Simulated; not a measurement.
Run report: CH4BClOSi (charge +1), single-point calculation

The run: single-point calculation of CH4BClOSi, charge +1, multiplicity 2. Method and program: UKS wPBEh/6-31++G**.

Some settings of this run were made unusual or wrong on purpose. The geometry was changed on purpose from one at this level: PBE0-D4/def2-TZVP. Figures and captions count atoms from 1; the log counts them from 0 in places.

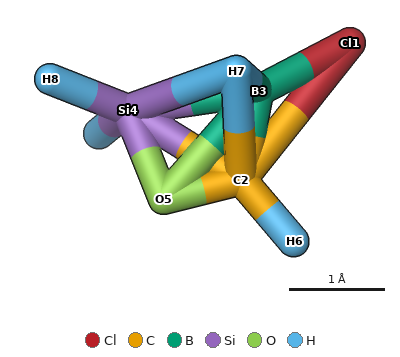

**Figure 1.** The structure (stick view, seen at a tilt; atoms are numbered from 1 in the order of the input).

Outcome:

```tsv
quantity	value
outcome	converged
total energy	−24116.1942 eV
⟨S²⟩	0.754
SCF solution under orbital rotations	stable
largest force (length of the vector)	166.685 eV/Å
hardware	4 threads of Arm Neoverse V1, 23 GiB of memory available, shared host
wall time	4.5 s (CPU time 17 s)
peak memory	0.41 GiB
```

The input was spoiled on purpose: squeeze. The program still converged; that alone doesn't make its numbers results for the intended system.

Input file:
```yaml
crystal:
  periodic: [false, false, false]
  atoms:
    - {symbol: Cl, position_ang: [-0.167237, 1.580979, 0.868805]}
    - {symbol: C, position_ang: [-0.133084, 0.352807, -0.588907]}
    - {symbol: B, position_ang: [0.189553, 0.609469, 0.272121]}
    - {symbol: Si, position_ang: [-0.045760, -0.790598, 0.268833]}
    - {symbol: O, position_ang: [-0.060552, -0.470978, -0.764890]}
    - {symbol: H, position_ang: [-0.384680, 0.850525, -1.232405]}
    - {symbol: H, position_ang: [0.911525, 0.427616, 0.232811]}
    - {symbol: H, position_ang: [0.551649, -1.557637, 0.450539]}
    - {symbol: H, position_ang: [-1.000713, -1.164663, 0.404396]}
basis:
  gaussian: {orbitals: "6-31++G**"}
total_charge: 1
magnetization: {spin_polarized: true, initial_magnetization: 1}
hamiltonian: {xc: {name: wPBEh}}
output: {forces: true}
```

Command:
```bash
dft run in.yaml --threads 4 --pin off --events-out ev --progress --plain --max-ram 10444MiB
```

What the program printed:
```
Functional definition: wPBEh
  name "wPBEh"
  cite "Heyd, Scuseria & Ernzerhof, J. Chem. Phys. 118, 8207 (2003) doi:10.1063/1.1564060"
  cite "Krukau, Vydrov, Izmaylov & Scuseria, J. Chem. Phys. 125, 224106 (2006) doi:10.1063/1.2404663"
  cite "Heyd & Scuseria, J. Chem. Phys. 120, 7274 (2004) doi:10.1063/1.1668634"
  cite "Ernzerhof & Perdew, J. Chem. Phys. 109, 3313 (1998) doi:10.1063/1.476928"
  cite "Perdew, Burke & Ernzerhof, Phys. Rev. Lett. 77, 3865 (1996) doi:10.1103/PhysRevLett.77.3865"
  parent pbe
  parameter a = 0.25
  parameter omega = 0.11/bohr
  exchange = wpbe_x - a*pbe_x_sr(omega) + a*exact_x_sr(omega)
  correlation = pbe_c
1100 factors; integrals over basis functions are off by at most 4.9e-4 eV
121 factors; integrals over basis functions are off by at most 4.9e-7 eV
mean field evaluation 1: about -24036.0711 eV, gradient 1.4e2 eV
mean field evaluation 2: about -23424.8459 eV, gradient 3.2e2 eV
mean field evaluation 4: about -24107.3521 eV, gradient 4.7e1 eV
mean field evaluation 8: about -24115.6100 eV, gradient 1.1e0 eV
mean field evaluation 16: about -24116.1941 eV, gradient 1.8e-2 eV
mean field -24116.19406257 eV, -886.2537852561 hartree, gradient 5.5e-5 eV, S^2 0.753692; 2 other end points of the search recorded, 0 dependent functions left out
the calculation of the forces begins
reference -24116.19416258 eV, -886.2537889313 hartree; 27, 26 occupied and 100, 101 virtual orbitals, 1100 factors
Total energy: -24116.19416258 eV, -886.2537889313 hartree
Atom 0 at    -0.167237     1.580979     0.868805 Å, force   -17.420019    52.236116    34.107889 eV/Å
Atom 1 at    -0.133084     0.352807    -0.588907 Å, force   -30.296021    93.220181   -39.492009 eV/Å
Atom 2 at     0.189553     0.609469     0.272121 Å, force    12.244766    10.517434    45.454781 eV/Å
Atom 3 at    -0.045760    -0.790598     0.268833 Å, force     1.520870   -30.279416    94.943183 eV/Å
Atom 4 at    -0.060552    -0.470978    -0.764890 Å, force     7.632727   -98.238718  -134.442982 eV/Å
Atom 5 at    -0.384680     0.850525    -1.232405 Å, force    -6.241159    12.704614   -12.956088 eV/Å
Atom 6 at     0.911525     0.427616     0.232811 Å, force    36.211320    -8.505258     0.610885 eV/Å
Atom 7 at     0.551649    -1.557637     0.450539 Å, force    19.312827   -23.155940     6.714807 eV/Å
Atom 8 at    -1.000713    -1.164663     0.404396 Å, force   -22.965312    -8.499014     5.059532 eV/Å
Dipole moment:     0.121026    -0.180763    -0.242658 e Å
```
